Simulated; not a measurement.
**Li2ZnCl4 (Fd-3m): the host for defect calculations**

Aim: the runs on the perfect crystal Li2ZnCl4 (Fd-3m) that a defect calculation needs first.

Method: plane-wave PAW DFT, PBEsol; relaxation of the defect-free supercell from random displacements, a test of the host's stability; PAW set soft_1.

### Step 1. The starting structure

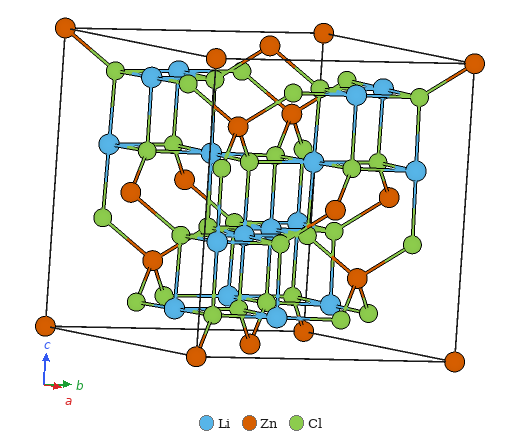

The starting structure, seen slightly off an axis (lithium blue, zinc orange, chlorine green). Bonds to atoms that aren't drawn are left out. Some periodic images of atoms are drawn too.

The cell holds 56 atoms: 16 Li, 8 Zn and 32 Cl. Cell: a = 10.232 Å, b = 10.232 Å, c = 10.232 Å, α = 90.0°, β = 90.0°, γ = 90.0°.

### Step 2. Defect free supercell relaxed from displaced atoms

The input displaces the atoms at random before the relaxation, so that it can leave a symmetric saddle if there is one.

Contents of pristine.rattled/input.yaml:

```yaml
crystal:
  lattice:
    - [10.2322781082, 0.0, 0.0]
    - [0.0, 10.2322781082, 0.0]
    - [0.0, 0.0, 10.2322781082]
  atoms:
    - { symbol: Li, position: [0.375, 0.375, 0.625] }
    - { symbol: Li, position: [0.375, 0.875, 0.125] }
    - { symbol: Li, position: [0.875, 0.375, 0.125] }
    - { symbol: Li, position: [0.875, 0.875, 0.625] }
    - { symbol: Li, position: [0.375, 0.125, 0.875] }
    - { symbol: Li, position: [0.375, 0.625, 0.375] }
    - { symbol: Li, position: [0.875, 0.125, 0.375] }
    - { symbol: Li, position: [0.875, 0.625, 0.875] }
    - { symbol: Li, position: [0.125, 0.125, 0.625] }
    - { symbol: Li, position: [0.125, 0.625, 0.125] }
    - { symbol: Li, position: [0.625, 0.125, 0.125] }
    - { symbol: Li, position: [0.625, 0.625, 0.625] }
    - { symbol: Li, position: [0.125, 0.375, 0.875] }
    - { symbol: Li, position: [0.125, 0.875, 0.375] }
    - { symbol: Li, position: [0.625, 0.375, 0.375] }
    - { symbol: Li, position: [0.625, 0.875, 0.875] }
    - { symbol: Zn, position: [0.0, 0.0, 0.0] }
    - { symbol: Zn, position: [0.0, 0.5, 0.5] }
    - { symbol: Zn, position: [0.5, 0.0, 0.5] }
    - { symbol: Zn, position: [0.5, 0.5, 0.0] }
    - { symbol: Zn, position: [0.25, 0.25, 0.25] }
    - { symbol: Zn, position: [0.25, 0.75, 0.75] }
    - { symbol: Zn, position: [0.75, 0.25, 0.75] }
    - { symbol: Zn, position: [0.75, 0.75, 0.25] }
    - { symbol: Cl, position: [0.3783720327, 0.1216279673, 0.1216279673] }
    - { symbol: Cl, position: [0.3783720327, 0.6216279673, 0.6216279673] }
    - { symbol: Cl, position: [0.8783720327, 0.1216279673, 0.6216279673] }
    - { symbol: Cl, position: [0.8783720327, 0.6216279673, 0.1216279673] }
    - { symbol: Cl, position: [0.3716279673, 0.3716279673, 0.8716279673] }
    - { symbol: Cl, position: [0.3716279673, 0.8716279673, 0.3716279673] }
    - { symbol: Cl, position: [0.8716279673, 0.3716279673, 0.3716279673] }
    - { symbol: Cl, position: [0.8716279673, 0.8716279673, 0.8716279673] }
    - { symbol: Cl, position: [0.3783720327, 0.3783720327, 0.3783720327] }
    - { symbol: Cl, position: [0.3783720327, 0.8783720327, 0.8783720327] }
    - { symbol: Cl, position: [0.8783720327, 0.3783720327, 0.8783720327] }
    - { symbol: Cl, position: [0.8783720327, 0.8783720327, 0.3783720327] }
    - { symbol: Cl, position: [0.3716279673, 0.1283720327, 0.6283720327] }
    - { symbol: Cl, position: [0.3716279673, 0.6283720327, 0.1283720327] }
    - { symbol: Cl, position: [0.8716279673, 0.1283720327, 0.1283720327] }
    - { symbol: Cl, position: [0.8716279673, 0.6283720327, 0.6283720327] }
    - { symbol: Cl, position: [0.1283720327, 0.3716279673, 0.6283720327] }
    - { symbol: Cl, position: [0.1283720327, 0.8716279673, 0.1283720327] }
    - { symbol: Cl, position: [0.6283720327, 0.3716279673, 0.1283720327] }
    - { symbol: Cl, position: [0.6283720327, 0.8716279673, 0.6283720327] }
    - { symbol: Cl, position: [0.1283720327, 0.1283720327, 0.8716279673] }
    - { symbol: Cl, position: [0.1283720327, 0.6283720327, 0.3716279673] }
    - { symbol: Cl, position: [0.6283720327, 0.1283720327, 0.3716279673] }
    - { symbol: Cl, position: [0.6283720327, 0.6283720327, 0.8716279673] }
    - { symbol: Cl, position: [0.1216279673, 0.3783720327, 0.1216279673] }
    - { symbol: Cl, position: [0.1216279673, 0.8783720327, 0.6216279673] }
    - { symbol: Cl, position: [0.6216279673, 0.3783720327, 0.6216279673] }
    - { symbol: Cl, position: [0.6216279673, 0.8783720327, 0.1216279673] }
    - { symbol: Cl, position: [0.1216279673, 0.1216279673, 0.3783720327] }
    - { symbol: Cl, position: [0.1216279673, 0.6216279673, 0.8783720327] }
    - { symbol: Cl, position: [0.6216279673, 0.1216279673, 0.8783720327] }
    - { symbol: Cl, position: [0.6216279673, 0.6216279673, 0.3783720327] }
basis:
  ecutwfc: 420
  xc_grid: 2
hamiltonian:
  xc: pbesol
  pseudopotentials: { kind: paw, paw: { folder: soft_1 }, xc_functional: pbe }
kpoints:
  mp_grid: { grid: [1, 1, 1] }
scf:
  occupations: { method: fermi_dirac, width: 0.01 }
  max_iter: 80
output:
  forces: true
relax:
  f_tol: 0.01
  max_steps: 120
  random_displacement: { amplitude: 0.08, seed: 1140 }
checkpoint:
  write: "../pristine.rattled.run"
  compress: false
  write_wavefunctions: false
  write_every: 100000
```

Started as:

```bash
$ dft run input.yaml --threads 4 --pin off --max-ram 7536MiB --backend cpu --events-out ev --progress --plain --runs-dir out
```

Numbers of over 12 decimals in the logs are rounded to 6 here.

The log of the run:

```text
[... repeated set-up lines and file paths are left out, and long positions are rounded to six places ...]
Engine: dft, aarch64-unknown-linux-gnu
Pseudopotentials: kind: paw
Pseudopotential: Li, paw, valence charge 3, recommended cutoff 420 eV (normal), soft_1/Li.paw
Pseudopotential: Zn, paw, valence charge 12, recommended cutoff 420 eV (normal), soft_1/Zn.paw
Pseudopotential: Cl, paw, valence charge 7, recommended cutoff 420 eV (normal), soft_1/Cl.paw
Functional definition: PBEsol
  exchange = pbesol_x
  correlation = pbesol_c
Crystal: 56 atoms, lattice volume = 1071.315 Å³
Basis set: ecut = 420 eV, 20863 PW (Γ), exchange–correlation on 144×144×144 points (8 copies of the dense FFT grid, shifted against one another)
Bands: 240, of which v1, the nominal top of the filled ones, is band 184 counted from 1 (183 counted from 0)
Symmetry: 1 space group operations
k-points: 1
Non-local potential: Li, projectors of the file, l = 0: 3, l = 1: 2, l = 2: 1
Non-local potential: Zn, projectors of the file, l = 0: 2, l = 1: 2, l = 2: 3, l = 3: 1
Non-local potential: Cl, projectors of the file, l = 0: 2, l = 1: 2, l = 2: 1
PAW form: soft (Blöchl's): semilocal exchange-correlation on the pseudo side does not see the compensation charge
PAW frozen core: Zn, regenerated for the run's functional, and the local potential with it (the file was generated under x = pbe(κ = 0.804, μ = 0.219515), c = pbe(β = 0.066725))
PAW frozen core: Cl, regenerated for the run's functional, and the local potential with it (the file was generated under x = pbe(κ = 0.804, μ = 0.219515), c = pbe(β = 0.066725))
PAW one-centre angular grid: Li, 110 points (default); XC on 64 Gauss nodes
PAW one-centre angular grid: Zn, 590 points (default); XC on 64 Gauss nodes
PAW one-centre angular grid: Cl, 110 points (default); XC on 64 Gauss nodes
Initial density: superposition of atomic densities (chi_scale 0.1, normalization cell, long waves kept (reshape's long-wave potential 0.15 eV rms))
Initial wavefunctions: pseudopotential atomic-orbital guess
Functional: x = pbesol(κ = 0.804, μ = 0.123457), c = pbesol(β = 0.046)
SCF iter   1: F=—  HF=-63542.822179 eV  |F-HF|=—  |Δ(HF+E_count)|=         —  Δρ=8.41e-2  dr2=4.72e1  ethr=3.10e-3  ⟨swp⟩=7.0  Hψ=1148  notcnv=0  defer=42
preconditioner: auto → Resta (q_TF=auto, 2.283 Å⁻¹)  ε∞=3.3  [insulator: Δε(μ)=3.527 eV  Ē_g=13.666 eV  σ=0.010 eV  W_gap=1.00  n_scr=202 (ndim 8)  ℏωp=20.8 eV  f_vac=0.000  D(μ)=0.00/eV (n_scr^D=0)  ε∞_Penn≈3.3]
SCF iter   2: F=—  HF=-63527.357023 eV  |F-HF|=—  |Δ(HF+E_count)|=    1.55e1  Δρ=1.35e-2  dr2=2.05e0  ethr=3.10e-3  ⟨swp⟩=4.0  Hψ=580  notcnv=0  defer=48
SCF iter   3: F=—  HF=-63525.741953 eV  |F-HF|=—  |Δ(HF+E_count)|=    1.62e0  Δρ=1.11e-2  dr2=1.32e0  ethr=5.56e-4  ⟨swp⟩=2.0  Hψ=336  notcnv=0  defer=48
SCF iter   4: F=—  HF=-63525.638273 eV  |F-HF|=—  |Δ(HF+E_count)|=   1.04e-1  Δρ=5.10e-3  dr2=1.80e-1  ethr=3.58e-4  ⟨swp⟩=3.0  Hψ=428  notcnv=0  defer=48
SCF iter   5: F=—  HF=-63525.739701 eV  |F-HF|=—  |Δ(HF+E_count)|=   1.01e-1  Δρ=1.56e-3  dr2=3.36e-2  ethr=4.89e-5  ⟨swp⟩=3.0  Hψ=428  notcnv=0  defer=48
SCF iter   6: F=—  HF=-63525.735147 eV  |F-HF|=—  |Δ(HF+E_count)|=   4.55e-3  Δρ=1.07e-3  dr2=7.02e-3  ethr=9.14e-6  ⟨swp⟩=3.0  Hψ=337  notcnv=0  defer=48
SCF iter   7: F=—  HF=-63525.734471 eV  |F-HF|=—  |Δ(HF+E_count)|=   6.76e-4  Δρ=4.48e-4  dr2=1.23e-3  ethr=1.91e-6  ⟨swp⟩=2.0  Hψ=336  notcnv=0  defer=48
SCF iter   8: F=—  HF=-63525.735805 eV  |F-HF|=—  |Δ(HF+E_count)|=   1.33e-3  Δρ=2.66e-4  dr2=3.65e-4  ethr=3.33e-7  ⟨swp⟩=2.0  Hψ=336  notcnv=0  defer=48
SCF iter   9: F=—  HF=-63525.735751 eV  |F-HF|=—  |Δ(HF+E_count)|=   5.42e-5  Δρ=2.52e-5  dr2=4.39e-6  ethr=9.91e-8  ⟨swp⟩=2.0  Hψ=251  notcnv=0  defer=48
SCF iter  10: F=-63525.735754 eV  HF=-63525.735755 eV  |F-HF|=1.32e-6  |Δ(HF+E_count)|=   4.17e-6  Δρ=1.35e-5  dr2=1.05e-6  ethr=6.79e-10  ⟨swp⟩=4.0  Hψ=732  notcnv=0
SCF 1 converged in 10 iterations: F = -63525.735754 eV  dr2 = 1.05e-6
  greatest PAW one-centre occupation: 1.000 electrons in one spin orbital (limit 2), on the Li atom at site 3 (counted from 0), in its partial waves of l = 0
relax step   1: F+E_penalty+E_count = -63525.73575399 eV  Δ(F+E_penalty+E_count) = +0.000e0 eV  max|allowed force component| = 8.155e-1 eV/Å  Δτ_max = 0.0000 Å  (10 SCF iters, dr2 threshold 2.50e-6 eV, accepted)
[... the SCF cycles and remarks between the steps are left out from here to the last step ...]
relax step   2: F+E_penalty+E_count = -63526.18823345 eV  Δ(F+E_penalty+E_count) = -4.525e-1 eV  max|allowed force component| = 4.530e-1 eV/Å  Δτ_max = 0.1203 Å  (6 SCF iters, dr2 threshold 4.16e-5 eV, accepted)
relax step   3: F+E_penalty+E_count = -63526.37484804 eV  Δ(F+E_penalty+E_count) = -1.866e-1 eV  max|allowed force component| = 1.196e-2 eV/Å  Δτ_max = 0.0969 Å  (6 SCF iters, dr2 threshold 1.28e-5 eV, accepted)
relax step   4: F+E_penalty+E_count = -63526.37485039 eV  Δ(F+E_penalty+E_count) = -2.357e-6 eV  max|allowed force component| = 1.195e-2 eV/Å  Δτ_max = 0.0000 Å  (4 SCF iters, accepted)
SCF iter   1: F=—  HF=-63526.373739 eV  |F-HF|=—  |Δ(HF+E_count)|=         —  Δρ=7.62e-4  dr2=3.36e-3  ethr=1.86e-5  ⟨swp⟩=3.0  Hψ=467  notcnv=0  defer=48
SCF iter   2: F=—  HF=-63526.373167 eV  |F-HF|=—  |Δ(HF+E_count)|=   5.72e-4  Δρ=3.95e-4  dr2=8.53e-4  ethr=9.13e-7  ⟨swp⟩=2.0  Hψ=392  notcnv=0  defer=48
SCF iter   3: F=—  HF=-63526.373003 eV  |F-HF|=—  |Δ(HF+E_count)|=   1.64e-4  Δρ=3.81e-5  dr2=1.70e-5  ethr=2.32e-7  ⟨swp⟩=3.0  Hψ=322  notcnv=0  defer=48
SCF iter   4: F=—  HF=-63526.375834 eV  |F-HF|=—  |Δ(HF+E_count)|=   2.83e-3  Δρ=3.38e-5  dr2=7.13e-6  ethr=4.62e-9  ⟨swp⟩=2.0  Hψ=376  notcnv=0  defer=48
SCF iter   5: F=—  HF=-63526.375831 eV  |F-HF|=—  |Δ(HF+E_count)|=   3.00e-6  Δρ=1.03e-5  dr2=9.30e-7  ethr=1.94e-9  ⟨swp⟩=2.0  Hψ=328  notcnv=0  defer=48
SCF iter   6: F=—  HF=-63526.375831 eV  |F-HF|=—  |Δ(HF+E_count)|=   1.72e-7  Δρ=3.04e-6  dr2=1.21e-7  ethr=2.53e-10  ⟨swp⟩=2.0  Hψ=328  notcnv=0  defer=48
SCF iter   7: F=-63526.375831 eV  HF=-63526.375831 eV  |F-HF|=1.07e-9  |Δ(HF+E_count)|=   6.79e-8  Δρ=7.29e-7  dr2=6.86e-9  ethr=2.72e-11  ⟨swp⟩=4.0  Hψ=708  notcnv=0
SCF 5 converged in 7 iterations: F = -63526.375831 eV  dr2 = 6.86e-9
relax step   5: F+E_penalty+E_count = -63526.37583124 eV  Δ(F+E_penalty+E_count) = -9.808e-4 eV  max|allowed force component| = 1.065e-3 eV/Å  Δτ_max = 0.0135 Å  (7 SCF iters, accepted)
SCF converged after 7 iterations
Free energy (F): -63526.375831 eV
Harris-Foulkes:  -63526.375831 eV  (|F-HF|=1.07e-9)
Internal energy: -63526.375831 eV  (E = F + TS)
E sigma→0 (E₀):  -63526.375831 eV
Fermi energy:    4.270172 eV
--- Per-component energies (eV) ---
  E_band       = -2111.720084
  E_kinetic    = 6330.199585
  E_local      = -28133.122839  (includes V_loc(G=0)·N_el)
  E_nonlocal   = 7294.279220
  E_hartree    = 10227.694956
  E_xc         = -4169.064881
  E_vxc        = -4309.950810  (∫ρ·V_xc dr)
  E_paw        = -35791.734414  (= ΣΔE_a)
  E_vpaw       = -3748.521545  (= ΣTr[D̂ρ^β])
  E_aug_tail   = 0.005590  (compensation charges beyond the density's cutoff)
  E_ewald      = -19293.521726
  E_core_change = 8.888677  (= ΣΔE_core)
  E_smearing   = -0.000000  (= −TS)
  E_closure    = 0.000000  (closes the sum)
  Σ components = -63526.375831   (vs F -63526.375831, Δ=0.00e0)
--- Forces (eV/Å), atoms counted from 1 ---
  atom   1  Li     0.00053431    -0.00035503     0.00010304
  atom   2  Li    -0.00038799     0.00031412    -0.00019470
  atom   3  Li     0.00098313    -0.00034898     0.00072967
  atom   4  Li     0.00027577    -0.00001741     0.00046562
  atom   5  Li    -0.00024332     0.00041222     0.00060192
  atom   6  Li     0.00029801     0.00106442     0.00031282
  atom   7  Li    -0.00050459    -0.00063382     0.00058063
  atom   8  Li    -0.00028709    -0.00083328    -0.00039613
  atom   9  Li     0.00057931    -0.00002424     0.00042787
  atom  10  Li    -0.00018134     0.00009474     0.00014277
  atom  11  Li     0.00025892    -0.00000965    -0.00023093
  atom  12  Li     0.00049884    -0.00002862    -0.00054623
  atom  13  Li    -0.00013596    -0.00021420    -0.00018794
  atom  14  Li    -0.00010687     0.00010559     0.00003345
  atom  15  Li    -0.00003326     0.00076872    -0.00028196
  atom  16  Li    -0.00102113    -0.00039593    -0.00063495
  atom  17  Zn    -0.00049511    -0.00015475    -0.00017518
  atom  18  Zn     0.00021565    -0.00013534     0.00011650
  atom  19  Zn     0.00014561     0.00049015    -0.00009347
  atom  20  Zn     0.00018079    -0.00018117     0.00058329
  atom  21  Zn    -0.00013427     0.00034992     0.00032246
  atom  22  Zn    -0.00036095    -0.00025352    -0.00017951
  atom  23  Zn     0.00000307    -0.00034028    -0.00021277
  atom  24  Zn     0.00017923     0.00012422    -0.00065127
  atom  25  Cl    -0.00027904     0.00037702     0.00041260
  atom  26  Cl    -0.00021630     0.00015497     0.00019080
  atom  27  Cl    -0.00022732    -0.00026187     0.00016702
  atom  28  Cl    -0.00021429    -0.00002036    -0.00011078
  atom  29  Cl     0.00029242     0.00016025     0.00031777
  atom  30  Cl     0.00035022     0.00037478     0.00019547
  atom  31  Cl     0.00034819    -0.00027655     0.00053969
  atom  32  Cl    -0.00048720    -0.00026268     0.00033773
  atom  33  Cl    -0.00007066     0.00056450    -0.00033681
  atom  34  Cl    -0.00066754    -0.00027705    -0.00049567
  atom  35  Cl    -0.00018275    -0.00077386    -0.00020966
  atom  36  Cl    -0.00029064    -0.00032820    -0.00064353
  atom  37  Cl     0.00025560     0.00003482    -0.00010251
  atom  38  Cl     0.00022287     0.00015536     0.00001838
  atom  39  Cl     0.00025469    -0.00021136     0.00012897
  atom  40  Cl     0.00013853    -0.00012003    -0.00044387
  atom  41  Cl    -0.00005637     0.00001480     0.00007153
  atom  42  Cl    -0.00028355     0.00023039    -0.00012252
  atom  43  Cl     0.00025127    -0.00005229    -0.00005816
  atom  44  Cl    -0.00018715     0.00000132    -0.00062360
  atom  45  Cl    -0.00033950    -0.00033034     0.00043537
  atom  46  Cl     0.00007744     0.00010800     0.00055759
  atom  47  Cl    -0.00020729     0.00051541     0.00009820
  atom  48  Cl    -0.00024678    -0.00025799     0.00009481
  atom  49  Cl     0.00041227     0.00015121     0.00018843
  atom  50  Cl    -0.00004116    -0.00009950     0.00020065
  atom  51  Cl     0.00051938    -0.00011495     0.00008053
  atom  52  Cl    -0.00024324     0.00001896    -0.00002061
  atom  53  Cl     0.00038906     0.00041956    -0.00015724
  atom  54  Cl    -0.00018321     0.00011754    -0.00034226
  atom  55  Cl     0.00011055    -0.00018069    -0.00043911
  atom  56  Cl     0.00053449     0.00035122    -0.00057823
  max |Σ_I F_I| component: 1.97e-5 eV/Å
--- Relaxed structure (5 steps of the walk, 5 accepted, 0 SCFs on fresh bases) ---
  F+E_penalty+E_count = -63526.37583124 eV   max|allowed force component| = 1.065e-3 eV/Å
  atoms:
    - { symbol: Li, position: [0.375705, 0.375455, 0.625869] }
    - { symbol: Li, position: [0.375869, 0.875378, 0.125913] }
    - { symbol: Li, position: [0.875649, 0.375511, 0.125777] }
    - { symbol: Li, position: [0.875773, 0.875471, 0.625819] }
    - { symbol: Li, position: [0.375843, 0.125376, 0.875785] }
    - { symbol: Li, position: [0.375756, 0.625279, 0.375842] }
    - { symbol: Li, position: [0.875866, 0.125517, 0.375798] }
    - { symbol: Li, position: [0.875875, 0.625589, 0.875925] }
    - { symbol: Li, position: [0.125735, 0.125454, 0.625840] }
    - { symbol: Li, position: [0.125811, 0.625410, 0.125870] }
    - { symbol: Li, position: [0.625757, 0.125441, 0.125931] }
    - { symbol: Li, position: [0.625735, 0.625449, 0.625972] }
    - { symbol: Li, position: [0.125813, 0.375464, 0.875895] }
    - { symbol: Li, position: [0.125827, 0.875396, 0.375890] }
    - { symbol: Li, position: [0.625779, 0.375332, 0.375957] }
    - { symbol: Li, position: [0.625972, 0.875517, 0.875988] }
    - { symbol: Zn, position: [0.000877, 0.000491, 0.000908] }
    - { symbol: Zn, position: [0.000740, 0.500458, 0.500870] }
    - { symbol: Zn, position: [0.500784, 0.000378, 0.500894] }
    - { symbol: Zn, position: [0.500790, 0.500441, 0.000824] }
    - { symbol: Zn, position: [0.250783, 0.250387, 0.250820] }
    - { symbol: Zn, position: [0.250845, 0.750485, 0.750903] }
    - { symbol: Zn, position: [0.750810, 0.250493, 0.750898] }
    - { symbol: Zn, position: [0.750787, 0.750406, 0.250988] }
    - { symbol: Cl, position: [0.379134, 0.122061, 0.122509] }
    - { symbol: Cl, position: [0.379117, 0.622099, 0.622546] }
    - { symbol: Cl, position: [0.879120, 0.122167, 0.622525] }
    - { symbol: Cl, position: [0.879134, 0.622142, 0.122577] }
    - { symbol: Cl, position: [0.372454, 0.372093, 0.872517] }
    - { symbol: Cl, position: [0.372472, 0.872032, 0.372553] }
    - { symbol: Cl, position: [0.872419, 0.372143, 0.372500] }
    - { symbol: Cl, position: [0.872548, 0.872172, 0.872523] }
    - { symbol: Cl, position: [0.379113, 0.378680, 0.379218] }
    - { symbol: Cl, position: [0.379216, 0.878766, 0.879243] }
    - { symbol: Cl, position: [0.879136, 0.378867, 0.879200] }
    - { symbol: Cl, position: [0.879151, 0.878791, 0.379245] }
    - { symbol: Cl, position: [0.372438, 0.128746, 0.629187] }
    - { symbol: Cl, position: [0.372455, 0.628733, 0.129209] }
    - { symbol: Cl, position: [0.872459, 0.128807, 0.129177] }
    - { symbol: Cl, position: [0.872449, 0.628796, 0.629233] }
    - { symbol: Cl, position: [0.129089, 0.372117, 0.629193] }
    - { symbol: Cl, position: [0.129167, 0.872104, 0.129217] }
    - { symbol: Cl, position: [0.629074, 0.372111, 0.129227] }
    - { symbol: Cl, position: [0.629138, 0.872118, 0.629279] }
    - { symbol: Cl, position: [0.129168, 0.128802, 0.872515] }
    - { symbol: Cl, position: [0.129116, 0.628741, 0.372517] }
    - { symbol: Cl, position: [0.629144, 0.128707, 0.372558] }
    - { symbol: Cl, position: [0.629165, 0.628809, 0.872578] }
    - { symbol: Cl, position: [0.122423, 0.378740, 0.122536] }
    - { symbol: Cl, position: [0.122485, 0.878774, 0.622549] }
    - { symbol: Cl, position: [0.622411, 0.378776, 0.622575] }
    - { symbol: Cl, position: [0.622508, 0.878759, 0.122597] }
    - { symbol: Cl, position: [0.122452, 0.122068, 0.379186] }
    - { symbol: Cl, position: [0.122509, 0.622128, 0.879233] }
    - { symbol: Cl, position: [0.622494, 0.122149, 0.879250] }
    - { symbol: Cl, position: [0.622435, 0.622068, 0.379277] }
```

Wall time 43 s (4 threads of Arm Neoverse N1, shared host); peak memory 1.1 GiB.

Step by step:

```csv
step,energy less that of the first step (eV),largest force component (eV/Å)
1,0.0000,0.8155
2,-0.4525,0.4530
3,-0.6391,0.0120
4,-0.6391,0.0120
5,-0.6401,0.0011
```

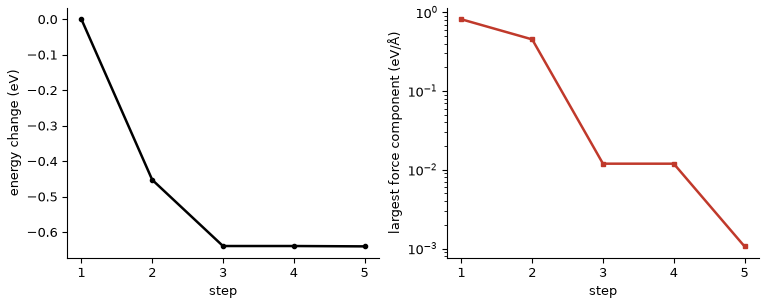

Energy and largest force along the relaxation.

The relaxation ends 11 meV an atom lower than the displaced start, with a largest force component of 0.0011 eV/Å.

### Step 3. What came out

```yaml
symmetric_supercell_less_the_displaced_and_relaxed_one: 0.000 eV
```

**Reading.** The energy fell by 0.640 eV from the randomly displaced start; the atoms end within 0.005 Å of the sites as typed, once the mean shift is taken out. The displaced cell ends within 0.01 eV of the symmetric one, so no lower structure shows in this supercell. All at zero temperature.

[Logs are printed without paths, hosts, clocks, repeated set-up lines and the standing remarks that a program may print on its own settings, such as how far it seeks lower states.]

[Hosts, paths, dates, database ids (printed as entryN), source tags and the programs' standing remarks are cut or masked in the printed files.]

[Runs of the host that timed out are not shown.]

[For some hosts the program warned that the k-mesh of the response run may be too coarse for force constants and the static dielectric constant; such warnings are not always shown.]
